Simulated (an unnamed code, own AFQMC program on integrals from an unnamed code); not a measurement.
**C₂H₇GaO₃ (singlet): quantum Monte Carlo beside coupled cluster, def2-SVP**

Aim: compute C₂H₇GaO₃ (singlet) with auxiliary-field quantum Monte Carlo on the same integrals as coupled cluster, and set the energies side by side.

Method: def2-SVP, frozen cores; program: unnamed code, Gaussian basis, and an in-house AFQMC program on its integrals; all values are calculated.

To be run: PBE (unrestricted); CCSD(T) on RHF; r2SCAN (unrestricted); CCSD(T) on RHF; PBE0 (unrestricted); MP2 on RHF; B3LYP (unrestricted); PBE (unrestricted); r2SCAN (unrestricted); PBE0 (unrestricted); B3LYP (unrestricted); wB97M-V (unrestricted); wB97M-V (unrestricted); B2PLYP (unrestricted); B2PLYP (unrestricted); Phaseless AFQMC, CISD trial on RHF; UHF.

34 further runs of the same task are left out: 4 that didn't finish, 30 set aside as unsound or not needed.

## 1. The geometry

The geometry is a PBE0/def2-SVP stationary point (not a proven minimum). No spin-orbit coupling is included. The filled d shell of Ga may be among the frozen orbitals whatever the setting's name suggests; the logs give the count.

13 atoms, charge 0, spin multiplicity 1.

Atoms are counted from 1 here; the program's logs count them from 0.

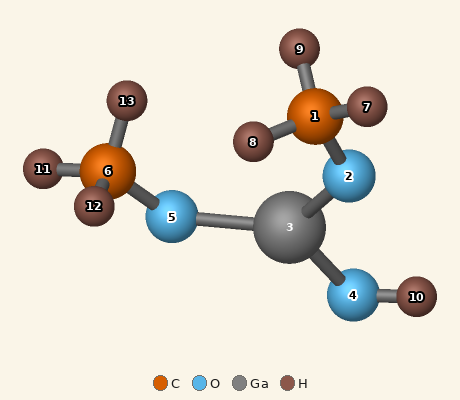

The geometry (carbon orange, oxygen blue, gallium grey, hydrogen brown); atoms are numbered from 1 in the order of the file.

## 2. PBE (unrestricted)

in.yaml

```yaml
crystal:
  periodic: [false, false, false]
  atoms:
    - {symbol: C, position_ang: [0.384745, -1.365098, 1.343466]}
    - {symbol: O, position_ang: [1.322006, -0.726406, 0.528034]}
    - {symbol: Ga, position_ang: [1.035519, 0.565924, -0.660627]}
    - {symbol: O, position_ang: [2.455645, 1.236556, -1.472606]}
    - {symbol: O, position_ang: [-0.543626, 1.236297, -1.098113]}
    - {symbol: C, position_ang: [-1.795781, 0.810921, -0.648525]}
    - {symbol: H, position_ang: [0.867246, -2.227772, 1.834405]}
    - {symbol: H, position_ang: [-0.488460, -1.754346, 0.785994]}
    - {symbol: H, position_ang: [0.000362, -0.706607, 2.145942]}
    - {symbol: H, position_ang: [3.271175, 0.823071, -1.169626]}
    - {symbol: H, position_ang: [-2.558083, 1.530269, -0.992457]}
    - {symbol: H, position_ang: [-2.078986, -0.180666, -1.049977]}
    - {symbol: H, position_ang: [-1.871751, 0.757876, 0.454081]}
basis:
  gaussian: {orbitals: def2-SVP}
magnetization: {spin_polarized: true, initial_magnetization: 0}
hamiltonian: {xc: {name: PBE}}
output: {orbitals: {seedname: orbitals}}
```

Started as:

```
$ dft run in.yaml --threads 1 --pin off --events-out ev --progress --plain --max-ram 5632MiB --backend cpu
```

Log:

```text
Functional definition: PBE
  name "PBE"
  cite "Perdew, Burke & Ernzerhof, Phys. Rev. Lett. 77, 3865 (1996) doi:10.1103/PhysRevLett.77.3865"
  parent pbe
  parameter kappa = 0.804
  parameter beta = 0.06672455060314922
  exchange = pbe_x(kappa = kappa, mu = beta*pi^2/3)
  correlation = pbe_c(beta = beta)
1506 factors; their error is unknown
mean field evaluation 1: about -60658.8956 eV, gradient 7.1e1 eV
mean field evaluation 2: about -60588.0141 eV, gradient 1.5e2 eV
mean field evaluation 4: about -60677.4749 eV, gradient 1.3e1 eV
mean field evaluation 8: about -60678.1409 eV, gradient 1.7e-1 eV
mean field evaluation 16: about -60678.0790 eV, gradient 5.3e-4 eV
mean field -60678.07895144 eV, -2229.8782723863 hartree, gradient 1.9e-5 eV, S^2 0.000000; 0 other end points of the search recorded, 0 dependent functions left out
reference -60678.07899269 eV, -2229.8782739023 hartree; 37, 37 occupied and 100, 100 virtual orbitals, 1506 factors
Total energy: -60678.07899269 eV, -2229.8782739023 hartree
```

It took 7 s on 1 thread of AMD EPYC 7R13 (Zen 3), shared host; peak memory 0.73 GiB.

From the report: ⟨S²⟩ of the determinant 0.000 (pure singlet: 0.00).

## 3. CCSD(T) on RHF

Changes to in.yaml since step 2:

```diff
@@ -18,4 +18,3 @@
   gaussian: {orbitals: def2-SVP}
-magnetization: {spin_polarized: true, initial_magnetization: 0}
-hamiltonian: {xc: {name: PBE}}
-output: {orbitals: {seedname: orbitals}}
+magnetization: {spin_polarized: false}
+correlation: {method: ccsd_t, electrons: outside_noble_gas, hamiltonian_folder: ham}
```

Started as:

```
$ dft run in.yaml --threads 1 --pin off --events-out ev --progress --plain --max-ram 16896MiB --backend cuda --devices 0, --max-vram 18GiB
```

Log (excerpt; [...] marks lines left out):

```text
Functional definition: HF
  name "HF"
  cite "Fock, Z. Phys. 61, 126 (1930) doi:10.1007/BF01340294"
  parent pbe
[...]
1364 factors; integrals over basis functions are off by at most 1.2e-3 eV
[...]
mean field -60605.78092029 eV, -2227.2213687468 hartree, gradient 1.4e-6 eV, S^2 0.000000; 0 other end points of the search recorded, 0 dependent functions left out
19 core orbitals not correlated, not the lowest: weight in the atoms' cores, before any rotation towards them, 0.696 or more for the frozen orbitals, at most 0.292 for the correlated occupied ones
reference -60605.78092029 eV, -2227.2213687468 hartree; 18, 18 occupied and 100, 100 virtual orbitals, 1364 factors
second order -24.78264438 eV of doubles, -0.00000000 eV of singles
cycle   1  -25.16414832 eV  change   -3.8e-1 eV  update   1.2e-1
[...]
cycle   9  -25.96701634 eV  change   -1.7e-5 eV  update   2.6e-5
perturbative correction -0.63948132 eV, -0.0235005051 hartree
Total energy: -60632.38741795 eV, -2228.1991395013 hartree
```

Wall time 8.5 s (1 × NVIDIA H100 80GB HBM3 with 1 thread of AMD EPYC 7R13 (Zen 3), shared host); peak host memory 0.81 GiB.

From the report: correlation -26.6065 eV; T1 0.014; largest double amplitude 0.02.

This run also writes the integrals to the folder ham.

## 4. r2SCAN (unrestricted)

Changes to in.yaml since step 3:

```diff
@@ -18,3 +18,3 @@
   gaussian: {orbitals: def2-SVP}
-magnetization: {spin_polarized: false}
-correlation: {method: ccsd_t, electrons: outside_noble_gas, hamiltonian_folder: ham}
+magnetization: {spin_polarized: true, initial_magnetization: 0}
+hamiltonian: {xc: {name: r2SCAN}}
```

Started as:

```
$ dft run in.yaml --threads 1 --pin off --events-out ev --progress --plain --max-ram 5632MiB --backend cpu
```

Log:

```text
Functional definition: r2SCAN
  name "r2SCAN"
  cite "Furness, Kaplan, Ning, Perdew & Sun, J. Phys. Chem. Lett. 11, 8208 (2020) doi:10.1021/acs.jpclett.0c02405"
  cite "Furness, Kaplan, Ning, Perdew & Sun, J. Phys. Chem. Lett. 11, 9248 (2020) doi:10.1021/acs.jpclett.0c03077"
  parent r2scan
  parameter k0 = 0.174
  parameter k1 = 0.065
  parameter a1 = 4.9479
  exchange = r2scan_x(k0 = k0, k1 = k1, a1 = a1)
  correlation = r2scan_c
1506 factors; their error is unknown
mean field evaluation 1: about -60675.1907 eV, gradient 6.4e1 eV
mean field evaluation 2: about -60631.4730 eV, gradient 1.2e2 eV
mean field evaluation 4: about -60690.7797 eV, gradient 7.5e0 eV
mean field evaluation 8: about -60691.0142 eV, gradient 2.2e-1 eV
mean field evaluation 16: about -60690.9524 eV, gradient 3.5e-4 eV
mean field -60690.95239575 eV, -2230.3513627386 hartree, gradient 1.7e-5 eV, S^2 0.000000; 0 other end points of the search recorded, 0 dependent functions left out
reference -60690.95241125 eV, -2230.3513633084 hartree; 37, 37 occupied and 100, 100 virtual orbitals, 1506 factors
Total energy: -60690.95241125 eV, -2230.3513633084 hartree
```

Wall time 13 s (1 thread of AMD EPYC 7R13 (Zen 3), shared host); peak memory 0.73 GiB.

From the report: ⟨S²⟩ of the determinant 0.000 (pure singlet: 0.00).

## 5. CCSD(T) on RHF

Changes to in.yaml since step 4:

```diff
@@ -17,4 +17,4 @@
 basis:
-  gaussian: {orbitals: def2-SVP}
-magnetization: {spin_polarized: true, initial_magnetization: 0}
-hamiltonian: {xc: {name: r2SCAN}}
+  gaussian: {orbitals: def2-TZVPP}
+magnetization: {spin_polarized: false}
+correlation: {method: ccsd_t, electrons: outside_noble_gas}
```

Started as:

```
$ dft run in.yaml --threads 1 --pin off --events-out ev --progress --plain --max-ram 16896MiB --backend cuda --devices 0, --max-vram 18GiB
```

Log (excerpt; [...] marks lines left out):

```text
Functional definition: HF
  name "HF"
  cite "Fock, Z. Phys. 61, 126 (1930) doi:10.1007/BF01340294"
  parent pbe
[...]
1848 factors; integrals over basis functions are off by at most 1.1e-3 eV
[...]
mean field -60622.68272754 eV, -2227.8424987069 hartree, gradient 2.7e-6 eV, S^2 0.000000; 0 other end points of the search recorded, 0 dependent functions left out
19 core orbitals not correlated, not the lowest: weight in the atoms' cores, before any rotation towards them, 0.793 or more for the frozen orbitals, at most 0.195 for the correlated occupied ones
reference -60622.68272754 eV, -2227.8424987069 hartree; 18, 18 occupied and 264, 264 virtual orbitals, 1848 factors
second order -31.22706888 eV of doubles, -0.00000000 eV of singles
cycle   1  -31.10301857 eV  change    1.2e-1 eV  update   1.3e-1
[...]
cycle   9  -32.00307081 eV  change   -2.5e-5 eV  update   3.0e-5
perturbative correction -1.18654019 eV, -0.0436045478 hartree
Total energy: -60655.87233854 eV, -2229.0621944144 hartree
```

Run time: 12 s. Hardware: 1 × NVIDIA H100 80GB HBM3 with 1 thread of AMD EPYC 7R13 (Zen 3), shared host; peak host memory 0.88 GiB.

From the report: correlation -33.1896 eV; T1 0.013; largest double amplitude 0.02.

## 6. PBE0 (unrestricted)

Changes to in.yaml since step 5:

```diff
@@ -17,4 +17,5 @@
 basis:
-  gaussian: {orbitals: def2-TZVPP}
-magnetization: {spin_polarized: false}
-correlation: {method: ccsd_t, electrons: outside_noble_gas}
+  gaussian: {orbitals: def2-SVP}
+magnetization: {spin_polarized: true, initial_magnetization: 0}
+hamiltonian: {xc: {name: PBE0}}
+output: {orbitals: {seedname: orbitals}}
```

Started as:

```
$ dft run in.yaml --threads 1 --pin off --events-out ev --progress --plain --max-ram 5632MiB --backend cpu
```

Log:

```text
Functional definition: PBE0
  name "PBE0"
  cite "Adamo & Barone, J. Chem. Phys. 110, 6158 (1999) doi:10.1063/1.478522"
  cite "Perdew, Burke & Ernzerhof, Phys. Rev. Lett. 77, 3865 (1996) doi:10.1103/PhysRevLett.77.3865"
  parent pbe
  parameter a = 0.25
  parameter kappa = 0.804
  parameter beta = 0.06672455060314922
  exchange = (1 - a)*pbe_x(kappa = kappa, mu = beta*pi^2/3) + a*exact_x
  correlation = pbe_c(beta = beta)
1364 factors; integrals over basis functions are off by at most 1.2e-3 eV
mean field evaluation 1: about -60667.1026 eV, gradient 5.7e1 eV
mean field evaluation 2: about -60648.1377 eV, gradient 9.2e1 eV
mean field evaluation 4: about -60679.2557 eV, gradient 3.4e0 eV
mean field evaluation 8: about -60679.5255 eV, gradient 3.5e-1 eV
mean field evaluation 16: about -60679.5259 eV, gradient 9.9e-5 eV
mean field -60679.52594662 eV, -2229.9314484785 hartree, gradient 3.3e-5 eV, S^2 0.000000; 0 other end points of the search recorded, 0 dependent functions left out
reference -60679.52597851 eV, -2229.9314496501 hartree; 37, 37 occupied and 100, 100 virtual orbitals, 1364 factors
Total energy: -60679.52597851 eV, -2229.9314496501 hartree
```

It took 8.5 s on 1 thread of AMD EPYC 7R13 (Zen 3), shared host; peak memory 0.73 GiB.

From the report: ⟨S²⟩ of the determinant 0.000 (pure singlet: 0.00).

## 7. MP2 on RHF

Changes to in.yaml since step 6:

```diff
@@ -17,5 +17,4 @@
 basis:
-  gaussian: {orbitals: def2-SVP}
-magnetization: {spin_polarized: true, initial_magnetization: 0}
-hamiltonian: {xc: {name: PBE0}}
-output: {orbitals: {seedname: orbitals}}
+  gaussian: {orbitals: "def2-QZVPP.json"}
+magnetization: {spin_polarized: false}
+correlation: {method: mp2, electrons: outside_noble_gas}
```

Started as:

```
$ dft run in.yaml --threads 1 --pin off --events-out ev --progress --plain --max-ram 16896MiB --backend cuda --devices 0, --max-vram 18GiB
```

Log:

```text
Functional definition: HF
  name "HF"
  cite "Fock, Z. Phys. 61, 126 (1930) doi:10.1007/BF01340294"
  parent pbe
  exchange = exact_x
  correlation = 0
3611 factors; integrals over basis functions are off by at most 8.1e-4 eV
mean field evaluation 1: about -60617.6221 eV, gradient 5.9e1 eV
mean field evaluation 2: about -60617.7684 eV, gradient 5.9e1 eV
mean field evaluation 4: about -60624.1277 eV, gradient 5.3e0 eV
mean field evaluation 8: about -60624.1997 eV, gradient 5.0e-1 eV
mean field -60624.20038351 eV, -2227.8982715352 hartree, gradient 1.7e-6 eV, S^2 0.000000; 0 other end points of the search recorded, 0 dependent functions left out
19 core orbitals not correlated, not the lowest: weight in the atoms' cores, before any rotation towards them, 0.798 or more for the frozen orbitals, at most 0.190 for the correlated occupied ones
reference -60624.20038351 eV, -2227.8982715352 hartree; 18, 18 occupied and 547, 547 virtual orbitals, 3611 factors
second order -33.54988747 eV of doubles, -0.00000000 eV of singles
Total energy: -60657.75027099 eV, -2229.1312071589 hartree
```

It took 10 s on 1 × NVIDIA H100 80GB HBM3 with 1 thread of AMD EPYC 7R13 (Zen 3), shared host; peak host memory 1.2 GiB.

## 8. B3LYP (unrestricted)

Changes to in.yaml since step 7:

```diff
@@ -17,4 +17,4 @@
 basis:
-  gaussian: {orbitals: "def2-QZVPP.json"}
-magnetization: {spin_polarized: false}
-correlation: {method: mp2, electrons: outside_noble_gas}
+  gaussian: {orbitals: def2-SVP}
+magnetization: {spin_polarized: true, initial_magnetization: 0}
+hamiltonian: {xc: {name: B3LYP}}
```

Started as:

```
$ dft run in.yaml --threads 1 --pin off --events-out ev --progress --plain --max-ram 5632MiB --backend cpu
```

Log (excerpt; [...] marks lines left out):

```text
Functional definition: B3LYP
  name "B3LYP"
  cite "Stephens, Devlin, Chabalowski & Frisch, J. Phys. Chem. 98, 11623 (1994) doi:10.1021/j100096a001"
  cite "Becke, Phys. Rev. A 38, 3098 (1988) doi:10.1103/PhysRevA.38.3098"
  cite "Lee, Yang & Parr, Phys. Rev. B 37, 785 (1988) doi:10.1103/PhysRevB.37.785"
  cite "Vosko, Wilk & Nusair, Can. J. Phys. 58, 1200 (1980) doi:10.1139/p80-159"
[...]
1364 factors; integrals over basis functions are off by at most 1.2e-3 eV
[...]
mean field -60696.94157250 eV, -2230.5714609249 hartree, gradient 1.3e-5 eV, S^2 0.000000; 0 other end points of the search recorded, 0 dependent functions left out
reference -60696.94183516 eV, -2230.5714705771 hartree; 37, 37 occupied and 100, 100 virtual orbitals, 1364 factors
Total energy: -60696.94183516 eV, -2230.5714705771 hartree
```

Run time: 8.5 s. Hardware: 1 thread of AMD EPYC 7R13 (Zen 3), shared host; peak memory 0.73 GiB.

From the report: ⟨S²⟩ of the determinant 0.000 (pure singlet: 0.00).

## 9. PBE (unrestricted)

Changes to in.yaml since step 8:

```diff
@@ -17,4 +17,5 @@
 basis:
-  gaussian: {orbitals: def2-SVP}
+  gaussian: {orbitals: def2-TZVP}
 magnetization: {spin_polarized: true, initial_magnetization: 0}
-hamiltonian: {xc: {name: B3LYP}}
+hamiltonian: {xc: {name: PBE}}
+output: {orbitals: {seedname: orbitals}}
```

Started as:

```
$ dft run in.yaml --threads 1 --pin off --events-out ev --progress --plain --max-ram 16896MiB --backend cuda --devices 0, --max-vram 18GiB
```

Log:

```text
Functional definition: PBE
  name "PBE"
  cite "Perdew, Burke & Ernzerhof, Phys. Rev. Lett. 77, 3865 (1996) doi:10.1103/PhysRevLett.77.3865"
  parent pbe
  parameter kappa = 0.804
  parameter beta = 0.06672455060314922
  exchange = pbe_x(kappa = kappa, mu = beta*pi^2/3)
  correlation = pbe_c(beta = beta)
1489 factors; their error is unknown
mean field evaluation 1: about -60670.8966 eV, gradient 8.2e1 eV
mean field evaluation 2: about -60574.4435 eV, gradient 1.7e2 eV
mean field evaluation 4: about -60693.9506 eV, gradient 1.5e1 eV
mean field evaluation 8: about -60694.8731 eV, gradient 3.3e-1 eV
mean field evaluation 16: about -60694.8339 eV, gradient 1.3e-3 eV
mean field -60694.83391217 eV, -2230.4940058363 hartree, gradient 9.8e-6 eV, S^2 0.000000; 0 other end points of the search recorded, 0 dependent functions left out
reference -60694.83396297 eV, -2230.4940077030 hartree; 37, 37 occupied and 208, 208 virtual orbitals, 1489 factors
Total energy: -60694.83396297 eV, -2230.4940077030 hartree
```

Wall time 6 s (1 × NVIDIA H100 80GB HBM3 with 1 thread of AMD EPYC 7R13 (Zen 3), shared host); peak host memory 0.88 GiB.

From the report: ⟨S²⟩ of the determinant 0.000 (pure singlet: 0.00).

## 10. r2SCAN (unrestricted)

Changes to in.yaml since step 9:

```diff
@@ -19,3 +19,2 @@
 magnetization: {spin_polarized: true, initial_magnetization: 0}
-hamiltonian: {xc: {name: PBE}}
-output: {orbitals: {seedname: orbitals}}
+hamiltonian: {xc: {name: r2SCAN}}
```

The command is unchanged.

Log:

```text
Functional definition: r2SCAN
  name "r2SCAN"
  cite "Furness, Kaplan, Ning, Perdew & Sun, J. Phys. Chem. Lett. 11, 8208 (2020) doi:10.1021/acs.jpclett.0c02405"
  cite "Furness, Kaplan, Ning, Perdew & Sun, J. Phys. Chem. Lett. 11, 9248 (2020) doi:10.1021/acs.jpclett.0c03077"
  parent r2scan
  parameter k0 = 0.174
  parameter k1 = 0.065
  parameter a1 = 4.9479
  exchange = r2scan_x(k0 = k0, k1 = k1, a1 = a1)
  correlation = r2scan_c
1489 factors; their error is unknown
mean field evaluation 1: about -60687.9263 eV, gradient 7.5e1 eV
mean field evaluation 2: about -60629.3318 eV, gradient 1.4e2 eV
mean field evaluation 4: about -60707.4171 eV, gradient 9.1e0 eV
mean field evaluation 8: about -60707.7444 eV, gradient 2.5e-1 eV
mean field evaluation 16: about -60707.7035 eV, gradient 4.1e-3 eV
mean field -60707.70345450 eV, -2230.9669527937 hartree, gradient 5.7e-5 eV, S^2 0.000000; 0 other end points of the search recorded, 0 dependent functions left out
reference -60707.70347153 eV, -2230.9669534195 hartree; 37, 37 occupied and 208, 208 virtual orbitals, 1489 factors
Total energy: -60707.70347153 eV, -2230.9669534195 hartree
```

Wall time 6.5 s (1 × NVIDIA H100 80GB HBM3 with 1 thread of AMD EPYC 7R13 (Zen 3), shared host); peak host memory 0.95 GiB.

From the report: ⟨S²⟩ of the determinant 0.000 (pure singlet: 0.00).

## 11. PBE0 (unrestricted)

Changes to in.yaml since step 10:

```diff
@@ -19,2 +19,3 @@
 magnetization: {spin_polarized: true, initial_magnetization: 0}
-hamiltonian: {xc: {name: r2SCAN}}
+hamiltonian: {xc: {name: PBE0}}
+output: {orbitals: {seedname: orbitals}}
```

The command is unchanged.

Log:

```text
Functional definition: PBE0
  name "PBE0"
  cite "Adamo & Barone, J. Chem. Phys. 110, 6158 (1999) doi:10.1063/1.478522"
  cite "Perdew, Burke & Ernzerhof, Phys. Rev. Lett. 77, 3865 (1996) doi:10.1103/PhysRevLett.77.3865"
  parent pbe
  parameter a = 0.25
  parameter kappa = 0.804
  parameter beta = 0.06672455060314922
  exchange = (1 - a)*pbe_x(kappa = kappa, mu = beta*pi^2/3) + a*exact_x
  correlation = pbe_c(beta = beta)
1534 factors; their error is unknown
mean field evaluation 1: about -60680.8647 eV, gradient 6.6e1 eV
mean field evaluation 2: about -60654.3726 eV, gradient 1.1e2 eV
mean field evaluation 4: about -60695.8878 eV, gradient 4.4e0 eV
mean field evaluation 8: about -60696.1494 eV, gradient 3.2e-1 eV
mean field evaluation 16: about -60696.1497 eV, gradient 3.1e-5 eV
mean field -60696.14969203 eV, -2230.5423598542 hartree, gradient 3.1e-5 eV, S^2 0.000000; 0 other end points of the search recorded, 0 dependent functions left out
reference -60696.14972887 eV, -2230.5423612081 hartree; 37, 37 occupied and 208, 208 virtual orbitals, 1534 factors
Total energy: -60696.14972887 eV, -2230.5423612081 hartree
```

Run time: 6 s. Hardware: 1 × NVIDIA H100 80GB HBM3 with 1 thread of AMD EPYC 7R13 (Zen 3), shared host; peak host memory 0.9 GiB.

From the report: ⟨S²⟩ of the determinant 0.000 (pure singlet: 0.00).

## 12. B3LYP (unrestricted)

Changes to in.yaml since step 11:

```diff
@@ -19,3 +19,2 @@
 magnetization: {spin_polarized: true, initial_magnetization: 0}
-hamiltonian: {xc: {name: PBE0}}
-output: {orbitals: {seedname: orbitals}}
+hamiltonian: {xc: {name: B3LYP}}
```

Same command.

Log (excerpt; [...] marks lines left out):

```text
Functional definition: B3LYP
  name "B3LYP"
  cite "Stephens, Devlin, Chabalowski & Frisch, J. Phys. Chem. 98, 11623 (1994) doi:10.1021/j100096a001"
  cite "Becke, Phys. Rev. A 38, 3098 (1988) doi:10.1103/PhysRevA.38.3098"
  cite "Lee, Yang & Parr, Phys. Rev. B 37, 785 (1988) doi:10.1103/PhysRevB.37.785"
  cite "Vosko, Wilk & Nusair, Can. J. Phys. 58, 1200 (1980) doi:10.1139/p80-159"
[...]
1524 factors; their error is unknown
[...]
mean field -60713.84043492 eV, -2231.1924826643 hartree, gradient 2.2e-5 eV, S^2 0.000000; 0 other end points of the search recorded, 0 dependent functions left out
reference -60713.84074777 eV, -2231.1924941611 hartree; 37, 37 occupied and 208, 208 virtual orbitals, 1524 factors
Total energy: -60713.84074777 eV, -2231.1924941611 hartree
```

Wall time 4 s (1 × NVIDIA H100 80GB HBM3 with 1 thread of AMD EPYC 7R13 (Zen 3), shared host); peak host memory 0.9 GiB.

From the report: ⟨S²⟩ of the determinant 0.000 (pure singlet: 0.00).

## 13. wB97M-V (unrestricted)

Changes to in.yaml since step 12:

```diff
@@ -17,4 +17,5 @@
 basis:
-  gaussian: {orbitals: def2-TZVP}
+  gaussian: {orbitals: def2-SVP}
 magnetization: {spin_polarized: true, initial_magnetization: 0}
-hamiltonian: {xc: {name: B3LYP}}
+hamiltonian: {xc: {name: wB97M-V}}
+output: {orbitals: {seedname: orbitals}}
```

Started as:

```
$ dft run in.yaml --threads 1 --pin off --events-out ev --progress --plain --max-ram 5632MiB --backend cpu
```

Log (excerpt; [...] marks lines left out):

```text
Functional definition: wB97M-V
  name "wB97M-V"
  cite "Mardirossian & Head-Gordon, J. Chem. Phys. 144, 214110 (2016) doi:10.1063/1.4952647"
  cite "Becke, J. Chem. Phys. 107, 8554 (1997) doi:10.1063/1.475007"
  cite "Vydrov & Van Voorhis, J. Chem. Phys. 133, 244103 (2010) doi:10.1063/1.3521275"
  # Of w^i u^j: cxij and so on, Table III.
[...]
  gx(w, u) = 1 - cx + cx01*u + cx10*w
  gss(w, u) = css00 + css04*u^4 + css10*w + css20*w^2 + css43*w^4*u^3
  gos(w, u) = cos00 + cos10*w + (cos20 + cos21*u)*w^2 + (cos60 + cos61*u)*w^6
[...]
      + integral(e_c_pw_mod_opposite_spin*gos(b97_w_opposite, b97_u_opposite)) + vv10(b, c)
1364 factors; integrals over basis functions are off by at most 1.2e-3 eV
346 factors; integrals over basis functions are off by at most 7.6e-6 eV
[...]
mean field -60689.54021995 eV, -2230.2994662354 hartree, gradient 4.0e-5 eV, S^2 0.000000; 0 other end points of the search recorded, 0 dependent functions left out
reference -60689.54027204 eV, -2230.2994681498 hartree; 37, 37 occupied and 100, 100 virtual orbitals, 1364 factors
Total energy: -60689.54027204 eV, -2230.2994681498 hartree
```

It took 28 s on 1 thread of AMD EPYC 7R13 (Zen 3), shared host; peak memory 0.84 GiB.

From the report: ⟨S²⟩ of the determinant 0.000 (pure singlet: 0.00).

(Continued in part 2 of 2.)
